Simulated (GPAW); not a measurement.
**How K2S absorbs and reflects light**

Aim: the dielectric function of K2S, and the optical constants that follow from it.

Calculated with GPAW 26.7.0; DFT, revPBE, plane-wave PAW (GPAW data sets), scalar-relativistic, RPA, optical limit.

### Step 1. The structure

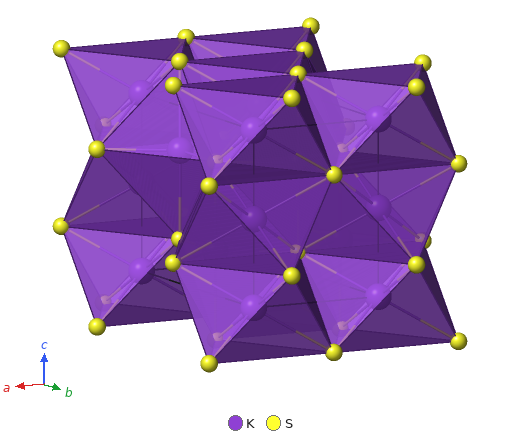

The cell as given, from a free direction (potassium purple, sulfur yellow). This picture shows the conventional cell, with its axes. Some periodic images of atoms are drawn too.

### Step 2. Ground state

First the ground state: is it a metal or has it a gap?

This step: DFT, revPBE, plane-wave PAW (GPAW data sets), scalar-relativistic, ground state (GPAW 26.7.0).

Input file gs.py:

```python
from ase import Atoms
from ase.dft.bandgap import bandgap
from gpaw import GPAW, PW, FermiDirac

atoms = Atoms(['K', 'K', 'K', 'K', 'S', 'S'],
              cell=[[2.54698000, -4.38580000, 0.00000000],
                    [2.54698000, 4.38580000, 0.00000000],
                    [0.00000000, 0.00000000, 6.52940000]],
              scaled_positions=[[0.00000000, 0.00000000, 0.50000000],
                                [0.00000000, 0.00000000, 0.00000000],
                                [0.65700000, 0.34300000, 0.75000000],
                                [0.34300000, 0.65700000, 0.25000000],
                                [0.34100000, 0.65900000, 0.75000000],
                                [0.65900000, 0.34100000, 0.25000000]],
              pbc=[True, True, True])
atoms.calc = GPAW(mode=PW(500), xc='revPBE', kpts={'size': (5, 5, 4), 'gamma': True},
                  occupations=FermiDirac(0.05), maxiter=150, txt='gs.txt')
print('energy (eV)', atoms.get_potential_energy())
print('Fermi level (eV)', atoms.calc.get_fermi_level())
print('valence electrons', atoms.calc.get_number_of_electrons())
print('gap (eV)', bandgap(atoms.calc, output=None)[0])
print('direct gap (eV)', bandgap(atoms.calc, direct=True, output=None)[0])
atoms.calc.write('gs.gpw')
```

Command:

```console
$ OMP_NUM_THREADS=1 python gs.py
```

Numbers of over 12 decimals in the logs are rounded to 6 here.

The log of the run:

```text
__  _  _
 | _ |_)|_||  |
 |__||  | ||/\| - 26.7.0

Versions:
  Python: 3.12.14
  ASE:    3.29.0
  Numpy:  2.5.5
  Scipy:  1.18.1
  Libxc:  7.0.0

Input parameters:
  mode=PW(ecut=500.0),
  kpts=MonkhorstPack(size=(5, 5, 4), gamma=True),
  maxiter=150,
  occupations=Occupations(name='fermi-dirac', width=0.05, fixmagmom=False),
  xc=XC(name='revPBE')

Diagonalizing LCAO Hamiltonian
Converting LCAO to pw mode

               S
             K
        K

               K
             S

        K

Atoms  # Å, Bohr magnetons
|   | symbol |        x |         y |        z |    initial magnetic moments |
| 0 |      K | 0.000000 |  0.000000 | 3.264700 | ( 0.0000,  0.0000,  0.0000) |
| 1 |      K | 0.000000 |  0.000000 | 0.000000 | ( 0.0000,  0.0000,  0.0000) |
| 2 |      K | 2.546980 | -1.377141 | 4.897050 | ( 0.0000,  0.0000,  0.0000) |
| 3 |      K | 2.546980 |  1.377141 | 1.632350 | ( 0.0000,  0.0000,  0.0000) |
| 4 |      S | 2.546980 |  1.394684 | 4.897050 | ( 0.0000,  0.0000,  0.0000) |
| 5 |      S | 2.546980 | -1.394684 | 1.632350 | ( 0.0000,  0.0000,  0.0000) |

Unit cell  # Å
| periodic |        x |         y |        z |  lengths |     angles |
|      yes | 2.546980 | -4.385800 | 0.000000 | 5.071720 |  90.000000 |
|      yes | 2.546980 |  4.385800 | 0.000000 | 5.071720 |  90.000000 |
|      yes | 0.000000 |  0.000000 | 6.529400 | 6.529400 | 119.709678 |

Number of symmetries: 4
Symmetry operations  # r_c * U_cc + t_c -> r_c
|   | kind |            matrix            |
| 0 |  E   |  1, 0, 0,  0, 1, 0,  0, 0, 1 |
| 1 |  C2  |  0, 1, 0,  1, 0, 0,  0, 0,-1 |
| 2 |  σ   |  0,-1, 0, -1, 0, 0,  0, 0, 1 |
| 3 |  i   | -1, 0, 0,  0,-1, 0,  0, 0,-1 |

BZ-sampling:
  Number of BZ points: 100
  Number of IBZ points: 33

  Monkhorst-Pack size: [5, 5, 4]
  Monkhorst-Pack shift: [0.0, 0.0, 0.125]

K-points  # in reciprocal-cell coordinates
|     |                                coordinates |     weight |
|   0 | (  0.00000000,   0.00000000,   0.00000000) | 0.01000000 |
|   1 | (  0.00000000,   0.00000000,   0.25000000) | 0.02000000 |
|   2 | (  0.00000000,   0.00000000,   0.50000000) | 0.01000000 |
|   3 | (  0.20000000,  -0.20000000,  -0.25000000) | 0.02000000 |
|   4 | (  0.20000000,  -0.20000000,   0.00000000) | 0.02000000 |
|   5 | (  0.20000000,  -0.20000000,   0.25000000) | 0.02000000 |
|   6 | (  0.20000000,  -0.20000000,   0.50000000) | 0.02000000 |
|   7 | (  0.20000000,   0.00000000,  -0.25000000) | 0.04000000 |
|   8 | (  0.20000000,   0.00000000,   0.00000000) | 0.04000000 |
|   9 | (  0.20000000,   0.00000000,   0.25000000) | 0.04000000 |
| ... |                                            |            |
|  32 | (  0.40000000,   0.40000000,   0.50000000) | 0.02000000 |

Plane wave coefficients: 3752
Cutoff: 500.0 eV

Spin-components: 1 (collinear spins)
Bands:           28
Projectors:      30
Spin-degeneracy: 2
Datatype:        complex128

Parallelization:
  kpt:    1
  domain: 1
  band:   1

Density:
  Valence electrons: 48.0
  Components: 1
  Grid points: [27 27 35]
  Charge: 0.0  # |e|

Potential:
  Grid points: [27 27 35]

species:
  K:
    name:    Potassium
    id:
    Z:       19.0
    valence: 9
    core:    10
    charge:  0.0  # [|e|]
    compensation charges:
      type: gauss
      rc: 0.35  # [Å]
      lmax: 2
    cutoffs:
      filter: 1.91  # [Å]
      core: 1.27  # [Å]
    projectors
    | kind |    occ | energy [eV] | rcut [Å] |
    |   3s |  2.000 |     -35.397 |    1.122 |
    |   4s |  1.000 |      -2.275 |    1.122 |
    |   3p |  6.000 |     -18.838 |    1.106 |
    |    p |        |       8.373 |    1.106 |
    |    d |        |       0.000 |    0.937 |

    Using partial waves for K as LCAO basis

  S:
    name:    Sulfur
    id:
    Z:       16.0
    valence: 6
    core:    10
    charge:  0.0  # [|e|]
    compensation charges:
      type: gauss
      rc: 0.24  # [Å]
      lmax: 2
    cutoffs:
      filter: 1.77  # [Å]
      core: 1.66  # [Å]
    projectors
    | kind |    occ | energy [eV] | rcut [Å] |
    |   3s |  2.000 |     -17.230 |    0.974 |
    |   3p |  4.000 |      -6.978 |    0.979 |
    |    s |        |       9.981 |    0.974 |
    |    p |        |      20.234 |    0.979 |
    |    d |        |       0.000 |    0.900 |

    Using partial waves for S as LCAO basis

Reference energy: -87262.598325  # eV

eigensolver:
  PPCG
  Converge bands: occupied
  niter=2

density mixing:
  MSR1-Mixer
  Pratt-step length: 0.05
  Maximum mixing coefficient: 0.75
  Old densities: 10
  SVD Regularization: 0.005
  Good broyden scale: 1.0
  Trust region scale: 1.0
  Backstep threshold: 4.0
  History deletion threshold: 6.0
  Fourier metric: weight=20.0, sigma=0.015

occupation numbers:
  Fermi-Dirac:
    width: 0.0500  # eV

poisson solver:
  ecut: 4000.0  # eV

xc functional:
  name: revPBE with 2 nearest neighbor stencil

convergence criteria:
- Maximum [total energy] change in last 3 cyles: 0.0005 eV / valence electron
- Maximum integral of absolute [dens]ity change: 0.0001 electrons / valence electron
- Maximum integral of absolute [eigenst]ate change: 4e-08 eV^2 / valence electron
maximum number of iterations: 150

SCF iterations
|iter     |      energy | eigst |  dens |
|iter:   1||  -19.582170 | -0.03 |       |
|iter:   2||  -19.038060 | -1.91 | -1.10 |
|iter:   3||  -17.004495 | -0.76 | -1.14 |
|iter:   4||  -16.977076 | -2.19 | -1.54 |
|iter:   5||  -16.984146 | -3.23 | -1.87 |
|iter:   6||  -16.985458c| -4.38 | -2.40 |
|iter:   7||  -16.985548c| -5.56 | -3.21 |
|iter:   8||  -16.985555c| -6.71 | -3.75 |
|iter:   9||  -16.985556c| -7.86c| -4.55c|

Converged in 9 steps
SCF loop duration: 106.649 s (11.850 s/step)
Energy contributions relative to reference atoms: (reference = -87262.598325)

Energy contributions:
  Kinetic:          21.832487
  Coulomb:         -10.610670
  Zero:             -2.677955
  External:          0.000000
  Xc:              -25.529417
  Entropy:          -0.000000
  Spinorbit:         0.000000
  ----------------------------
  Free energy:     -16.985556
  Extrapolated:    -16.985556

dipole moment: (-37.181216, -0.000000, -23.829300)  # |e|*Ang

Fermi level: 5.306
Eigenvalues  # (at kpt = [0.000, 0.000, 0.000])
| band index |      eig [eV] | occ [0-2] |
|          0 |       -26.275 |     2.000 |
|        ... |               |           |
|         16 |        -6.223 |     2.000 |
|         17 |        -5.917 |     2.000 |
|         18 |         2.875 |     2.000 |
|         19 |         2.907 |     2.000 |
|         20 |         3.069 |     2.000 |
|         21 |         3.486 |     2.000 |
|         22 |         3.620 |     2.000 |
|         23 |         4.204 |     2.000 |
|         24 |         7.201 |     0.000 |
|         25 |         8.507 |     0.000 |
|         26 |         8.552 |     0.000 |
|         27 |        10.096 |     0.000 |

Gap: 2.997 eV
Transition (v -> c):
  (s=0, k=0, n=23, [0.00, 0.00, 0.00]) -> (s=0, k=0, n=24, [0.00, 0.00, 0.00])
No difference between direct/indirect transitions

--- standard output ---
energy (eV) -16.985556
Fermi level (eV) 5.306036
valence electrons 48.0
gap (eV) 2.996519
direct gap (eV) 2.996519
```

Wall time 1.9 min (1 thread of Arm Neoverse N1, shared host); peak memory 0.24 GiB.

This step gave:

| Item | Value |
| --- | --- |
| energy | -16.99 eV |
| Fermi energy | 5.306 eV |
| gap on the k-mesh | 2.997 eV |
| direct gap on the mesh | 2.997 eV |
| electrons | 48 |

There is a gap, 3.00 eV on this mesh (points off the mesh can give less), so no carriers' term is needed.

### Step 3. Bands for the response

The response needs many more empty bands than the density does.

This step: DFT, revPBE, plane-wave PAW (GPAW data sets), scalar-relativistic, bands at fixed density (GPAW 26.7.0).

Input file nscf.py:

```python
from ase.dft.bandgap import bandgap
from gpaw import GPAW, FermiDirac

calc = GPAW('gs.gpw').fixed_density(kpts={'size': (6, 6, 4), 'gamma': True}, nbands=77, convergence={'bands': 71},
                                    occupations=FermiDirac(0.001), txt='nscf.txt')
print('gap (eV)', bandgap(calc, output=None)[0])
print('direct gap (eV)', bandgap(calc, direct=True, output=None)[0])
print('top band over the Fermi level (eV)', min(calc.get_eigenvalues(kpt=k)[70] for k in range(len(calc.get_ibz_k_points()))) - calc.get_fermi_level())
calc.write('full.gpw', mode='all')
```

Command:

```console
$ OMP_NUM_THREADS=1 python nscf.py
```

The log of the run:

```text
Diagonalizing LCAO Hamiltonian
Converting LCAO to pw mode
convergence criteria:
- Maximum integral of absolute [eigenst]ate change: 4e-08 eV^2 / valence electron
maximum number of iterations: 150

SCF iterations
|iter     |      energy | eigst |  dens |
|iter:   1||             | +3.47 |       |
|iter:   2||             | +2.29 |       |
|iter:   3||             | +1.38 |       |
|iter:   4||             | +0.47 |       |
|iter:   5||             | -0.12 |       |
|iter:   6||             | -0.60 |       |
|iter:   7||             | -1.06 |       |
|iter:   8||             | -1.47 |       |
|iter:   9||             | -1.91 |       |
|iter:  10||             | -2.37 |       |
|iter:  11||             | -2.87 |       |
|iter:  12||             | -3.36 |       |
|iter:  13||             | -3.87 |       |
|iter:  14||             | -4.39 |       |
|iter:  15||             | -4.90 |       |
|iter:  16||             | -5.40 |       |
|iter:  17||             | -5.87 |       |
|iter:  18||             | -6.31 |       |
|iter:  19||             | -6.76 |       |
|iter:  20||             | -7.10 |       |
|iter:  21||             | -7.42c|       |
SCF steps: 21
  __  _  _
 | _ |_)|_||  |
 |__||  | ||/\| - 26.7.0

Versions:
  Python: 3.12.14
  ASE:    3.29.0
  Numpy:  2.5.5
  Scipy:  1.18.1
  Libxc:  7.0.0

Input parameters:
  mode=PW(ecut=500.0),
  convergence={'bands': 71},
  gpts=array([27, 27, 35]),
  kpts=MonkhorstPack(size=(6, 6, 4), gamma=True),
  maxiter=150,
  nbands=77,
  occupations=Occupations(name='fermi-dirac', width=0.001, fixmagmom=False),
  parallel={},
  xc=XC(name='revPBE')

--- standard output ---
gap (eV) 2.996519
direct gap (eV) 2.996519
top band over the Fermi level (eV) 17.919995
```

Run time: 16 min. Hardware: 1 thread; peak memory 0.45 GiB.

### Step 4. Dielectric function, RPA

Transitions between filled and empty bands, summed over the zone, give the optical response, so mesh, band count and broadening shape it.

The induced potential is part of this response.

This step: DFT, revPBE, plane-wave PAW (GPAW data sets), scalar-relativistic, RPA, optical limit (GPAW 26.7.0).

Input file df.py:

```python
from gpaw.response.df import DielectricFunction

df = DielectricFunction('full.gpw', frequencies={'type': 'nonlinear', 'domega0': 0.03, 'omega2': 8},
                        ecut=30,
                        eta=0.2,
                        nbands=71,
                        txt='df.txt')
for direction in ['x', 'y', 'z']:
    df.get_dielectric_function(xc='RPA', direction=direction, filename=f'df_{direction}.csv')
```

Command:

```console
$ OMP_NUM_THREADS=1 python df.py
```

The log of the run:

```text
Using integrator: PointIntegrator
NonLinearFrequencyDescriptor(from 0.000 to 51.418 eV, 469 points)
Nonperiodic BCs:  [False False False]
Using integrator: PointIntegrator
NonLinearFrequencyDescriptor(from 0.000 to 51.418 eV, 469 points)
Nonperiodic BCs:  [False False False]

Calculating chi0 body with:
    Ground state adapter containing:
    Number of spins: 1
    Number of kpoints: 144
    Number of irreducible kpoints: 47
    Number of completely occupied states: 24
    Number of partially occupied states: 24

    Linear response parametrization:
    q_c: [0.0, 0.0, 0.0]
    Number of frequency points: 469
    Planewave cutoff: 30.0
    Number of bands: 71
    Number of planewaves: 53
    Broadening (eta): 0.2

Integrating chi0 body.

Symmetries of q_c:
    Direct symmetries (Uq -> q): 4
    Indirect symmetries (TUq -> q): 0
In total 4 allowed symmetries.

47 groups of equivalent kpoints. 67.361111% reduction.

Integral kind: spectral function

Calculating chi0 optical extensions with:
    Ground state adapter containing:
    Number of spins: 1
    Number of kpoints: 144
    Number of irreducible kpoints: 47
    Number of completely occupied states: 24
    Number of partially occupied states: 24

    Linear response parametrization:
    Number of frequency points: 469
    Planewave cutoff: 30.0
    Number of bands: 71
    Number of planewaves: 53
    Broadening (eta): 0.2
Integrating chi0 head and wings.

Symmetries of q_c:
    Direct symmetries (Uq -> q): 4
    Indirect symmetries (TUq -> q): 0
In total 4 allowed symmetries.

47 groups of equivalent kpoints. 67.361111% reduction.

Integral kind: spectral function wings
```

Run time: 2.2 min. Hardware: 1 thread; peak memory 0.3 GiB.

Read-outs, printed or worked out from the files:

| Item | Value |
| --- | --- |
| electronic dielectric constant ε∞, mean over x, y and z (by symmetry where fewer were run) | 3.376 |

Some rows of df_x.csv (energy; Re and Im without local fields; Re and Im with them):

```text
0.000000, 4.063763, 0.000000, 3.378634, 0.000000
0.460735, 4.078990, 0.013386, 3.389314, 0.009384
0.943989, 4.129158, 0.028722, 3.424464, 0.020104
1.451455, 4.225087, 0.048173, 3.491531, 0.033629
1.984998, 4.387129, 0.076055, 3.604449, 0.052897
2.546682, 4.657329, 0.123165, 3.792017, 0.085398
3.138794, 5.141739, 0.230146, 4.127968, 0.160911
3.763875, 6.007794, 0.711773, 4.686374, 0.528457
4.424758, 7.024026, 2.743060, 5.216339, 1.801698
5.124608, 5.340864, 4.393382, 4.321837, 2.615678
5.866977, 3.091834, 5.922936, 3.342534, 4.009715
6.655862, 0.957148, 5.045444, 1.974294, 3.899343
7.495775, 0.416523, 3.744348, 0.979267, 2.907832
8.391833, -0.430554, 2.864734, 0.752477, 2.713494
9.349861, 0.071032, 1.438870, 0.318510, 1.662007
10.376517, 0.698402, 1.111027, 0.616010, 1.087102
11.479449, 0.738714, 1.055827, 0.705940, 0.934337
12.667487, 0.587393, 1.169608, 0.946366, 1.093152
13.950874, 0.953703, 0.848434, 1.066818, 0.592230
15.341572, 1.066966, 0.502315, 1.168842, 0.825728
16.853625, 1.776267, 0.654814, 1.215117, 1.102183
```

The Im ε has structure finer than the step of the table below, so its rows give means over 2 eV, whole bins alone (the curve runs from 0 to 17.8 eV). Peaks (eV: height): E ∥ x 5.8: 4.05; E ∥ y 6.2: 4.02; E ∥ z 5.6: 4.53.

Sum at mesh points, not converged in k; values under the direct gap are tails of Lorentzian lines. The Im ε by photon energy; means over each step:

| photon energy (eV) | E ∥ x | E ∥ y | E ∥ z |
| --- | --- | --- | --- |
| 2 | 0.0609 | 0.0652 | 0.0769 |
| 4 | 1.14 | 1.19 | 0.989 |
| 6 | 3.65 | 3.71 | 3.80 |
| 8 | 2.81 | 2.92 | 2.34 |
| 10 | 1.39 | 1.44 | 1.51 |
| 12 | 0.938 | 1.19 | 0.651 |
| 14 | 0.707 | 0.733 | 0.655 |
| 16 | 0.904 | 0.905 | 0.783 |

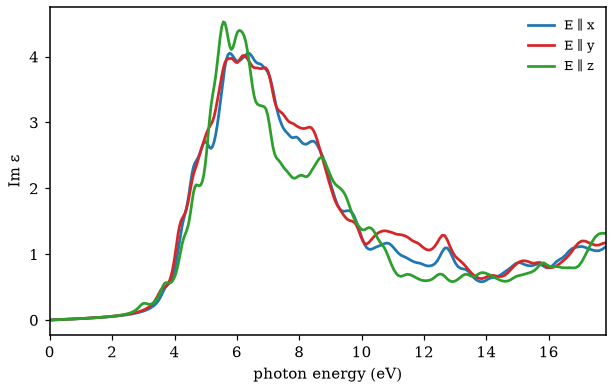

Im ε against photon energy.

The reflectivity at normal incidence has structure finer than the step of the table below, so its rows give means over 1 eV, whole bins alone (the curve runs from 0 to 17.8 eV). Peaks (eV: height): E ∥ x 7.0: 20.9, 8.8: 19.6, 12.8: 6.08; E ∥ y 7.0: 20.6, 8.6: 20.5, 12.8: 8.85; E ∥ z 6.3: 22.3, 8.9: 16.2.

Sum at mesh points, not converged in k. Reflectivity at normal incidence against photon energy; means over each step:

| photon energy (eV) | E ∥ x (%) | E ∥ y (%) | E ∥ z (%) |
| --- | --- | --- | --- |
| 1 | 8.95 | 9.24 | 8.63 |
| 2 | 9.66 | 9.99 | 9.38 |
| 3 | 11.3 | 11.8 | 11.0 |
| 4 | 15.1 | 15.3 | 14.0 |
| 5 | 17.3 | 18.0 | 18.5 |
| 6 | 20.1 | 19.9 | 21.5 |
| 7 | 20.0 | 19.6 | 17.6 |
| 8 | 17.1 | 18.3 | 12.9 |
| 9 | 17.6 | 18.0 | 15.5 |
| 10 | 11.7 | 9.91 | 13.1 |
| 11 | 7.11 | 8.13 | 8.40 |
| 12 | 4.29 | 6.82 | 2.75 |
| 13 | 4.69 | 6.99 | 2.23 |
| 14 | 2.20 | 2.74 | 2.29 |
| 15 | 3.13 | 3.21 | 2.27 |
| 16 | 3.36 | 3.35 | 3.13 |
| 17 | 4.90 | 5.23 | 3.90 |

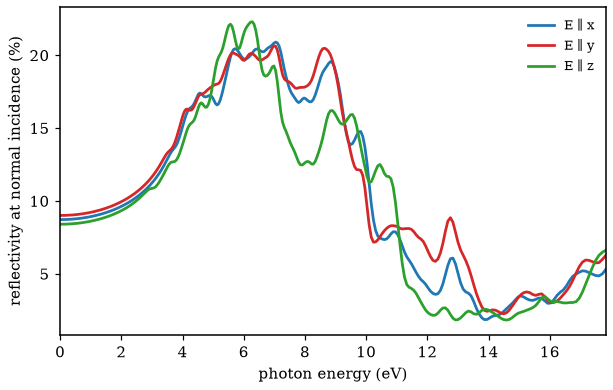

Reflectivity at normal incidence against photon energy.

Sum at mesh points, not converged in k; values under the direct gap are tails of Lorentzian lines. The Im ε, E ∥ x by photon energy; read off at these points:

| photon energy (eV) | without local fields | with local fields |
| --- | --- | --- |
| 0.0 | 0 | 0 |
| 1.0 | 0.0307 | 0.0215 |
| 2.0 | 0.0770 | 0.0536 |
| 3.0 | 0.194 | 0.135 |
| 4.0 | 1.08 | 0.761 |
| 5.0 | 4.49 | 2.70 |
| 5.7 | 6.16 | 4.01 |
| 5.8 | 6.03 | 4.04 |
| 6.0 | 5.78 | 3.94 |
| 7.0 | 4.39 | 3.75 |
| 8.0 | 3.38 | 2.74 |
| 9.0 | 1.70 | 2.08 |
| 10.0 | 1.06 | 1.26 |
| 11.0 | 1.19 | 1.11 |
| 12.0 | 1.08 | 0.837 |
| 13.0 | 0.878 | 0.870 |
| 14.0 | 0.862 | 0.606 |
| 15.0 | 0.576 | 0.868 |
| 16.0 | 0.454 | 0.795 |
| 17.0 | 0.729 | 1.11 |

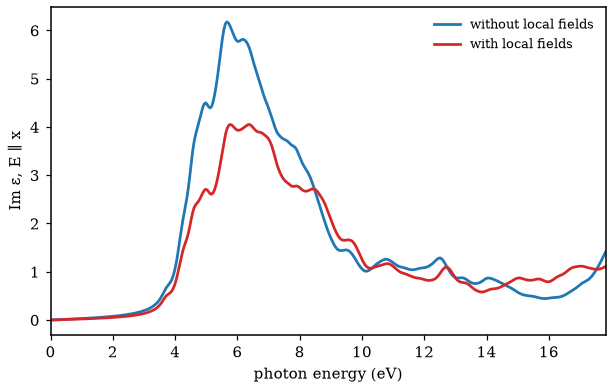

Im ε, E ∥ x, plotted against photon energy.

The loss function −Im 1/ε at q → 0 has structure finer than the step of the table below, so its rows give means over 1 eV, whole bins alone (the curve runs from 0 to 17.8 eV). Peaks (eV: height): E ∥ x 10.1: 0.802, 13.0: 0.675; E ∥ y 10.0: 0.705, 13.3: 0.776; E ∥ z 11.0: 1.06.

Sum at mesh points, not converged in k; values under the direct gap are tails of Lorentzian lines. Table of loss function −Im 1/ε at q → 0 by energy loss; means over each step:

| energy loss (eV) | E ∥ x | E ∥ y | E ∥ z |
| --- | --- | --- | --- |
| 1 | 0.00184 | 0.00185 | 0.00195 |
| 2 | 0.00418 | 0.00422 | 0.00466 |
| 3 | 0.00895 | 0.00984 | 0.0134 |
| 4 | 0.0351 | 0.0377 | 0.0349 |
| 5 | 0.0929 | 0.0909 | 0.0816 |
| 6 | 0.152 | 0.156 | 0.176 |
| 7 | 0.245 | 0.236 | 0.310 |
| 8 | 0.329 | 0.308 | 0.359 |
| 9 | 0.478 | 0.488 | 0.423 |
| 10 | 0.689 | 0.621 | 0.644 |
| 11 | 0.674 | 0.562 | 0.883 |
| 12 | 0.580 | 0.596 | 0.569 |
| 13 | 0.599 | 0.716 | 0.427 |
| 14 | 0.427 | 0.536 | 0.391 |
| 15 | 0.383 | 0.416 | 0.313 |
| 16 | 0.375 | 0.420 | 0.341 |
| 17 | 0.425 | 0.430 | 0.312 |

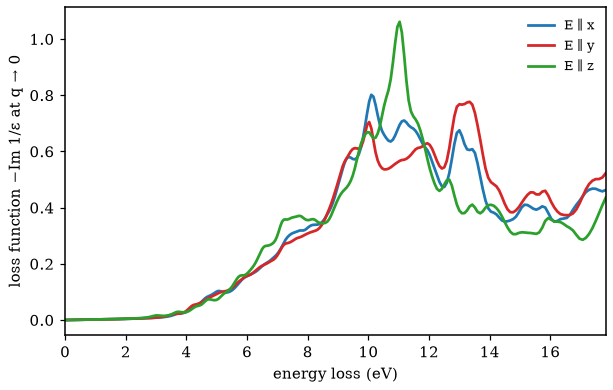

Loss function −Im 1/ε at q → 0, plotted against energy loss.

Optical constants at common wavelengths, from n + ik = √ε:

| wavelength (nm) | n x | k x | R (%) x | 1/α x | n y | k y | R (%) y | 1/α y |
| --- | --- | --- | --- | --- | --- | --- | --- | --- |
| 1550 | 1.85 | 0.005 | 8.9 | 27 µm | 1.87 | 0.005 | 9.1 | 26 µm |
| 633 | 1.90 | 0.014 | 9.6 | 3.7 µm | 1.92 | 0.014 | 9.9 | 3.5 µm |
| 532 | 1.93 | 0.018 | 10.0 | 2.3 µm | 1.95 | 0.019 | 10.4 | 2.2 µm |
| 405 | 2.02 | 0.036 | 11.4 | 893 nm | 2.05 | 0.040 | 11.8 | 806 nm |
| 365 | 2.09 | 0.059 | 12.5 | 495 nm | 2.12 | 0.074 | 13.0 | 393 nm |
| 248 | 2.19 | 0.618 | 17.0 | 32 nm | 2.26 | 0.619 | 17.9 | 32 nm |
| 193 | 1.88 | 1.077 | 20.4 | 14 nm | 1.86 | 1.050 | 19.8 | 15 nm |

Below the direct gap, k and the depth come from the tails of the Lorentzian lines, not from transitions.

Rows near the edge hang on the gap, which this functional as a rule makes too small, and phonon-assisted absorption is left out.

### Step 5. Results

```yaml
electronic_dielectric_constant_eps_infinity_mean_over_x_y_and_z_by_symmetry_where_fewer_were_run_rpa: 3.38
```

**Reading.** At this level (revPBE, RPA) K2S has a mean ε∞ = 3.38 and n = 1.85 at 1550 nm (E ∥ x). On the mesh the gap is 3.00 eV and the least direct gap 3.00 eV. Local fields change the static value along x from 4.06 to 3.38 (-17 %). The static values by axis are 3.38 (x), 3.45 (y), 3.30 (z). Excitons and phonon-assisted transitions are missing; revPBE gaps are as a rule too small, which pulls the onset down and ε∞ up. The curves end at 18 eV, about where the summed bands run out. The sum runs over mesh points 0.24 Å⁻¹ apart with no interpolation, so peaks are partly noise of the mesh and static values carry its error.

[Machine, clock and banner lines and Python warnings are left out of the logs.]

[Logs are printed without paths, hosts, clocks, repeated set-up lines and the standing remarks that a program may print on its own settings, such as how far it seeks lower states.]

[Hosts, paths, dates, database ids (printed as entryN), source tags and the programs' standing remarks are cut or masked in the printed files.]
